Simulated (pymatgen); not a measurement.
# NbFeO₄ with part of its O replaced by S

NbFeO₄ in the tetragonal space group I4̄m2, with a = 3.917 Å and c = 10.073 Å (computed by DFT). Kinematic patterns for neutrons of 2.0775 Å, with 40 % of the O atoms replaced at random by S. Each pattern is scaled to its strongest line.

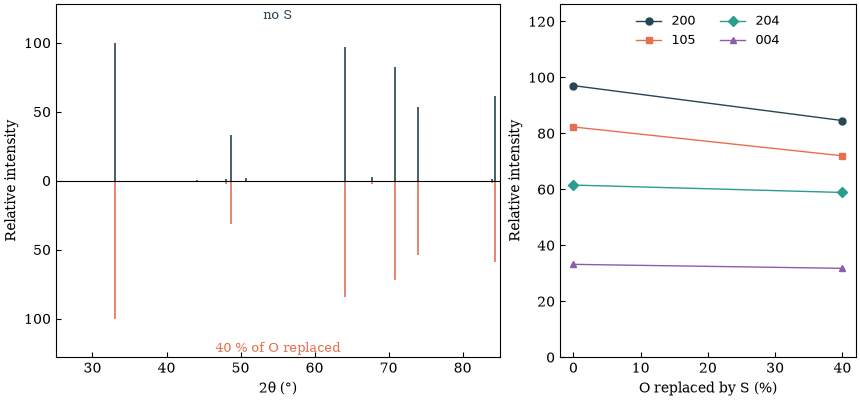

(200) at 64.06° changes most, from 97 % of the strongest line to 85 %. For neutrons O has a scattering length of 5.8 fm and S one of 2.8 fm, so the site's average goes to 4.6 fm. The cell was kept fixed, so the lines stay where they are; in a real solid solution the lattice constants would change too and shift them. The structure is taken as given: this run doesn't tell whether it is the form that the compound takes at room conditions.

Wall times of the underlying runs (pymatgen, neutron powder pattern, NbFeO4): 2 runs, 1.6 to 1.7 s each, on 1 thread of Arm Neoverse V2, shared host.
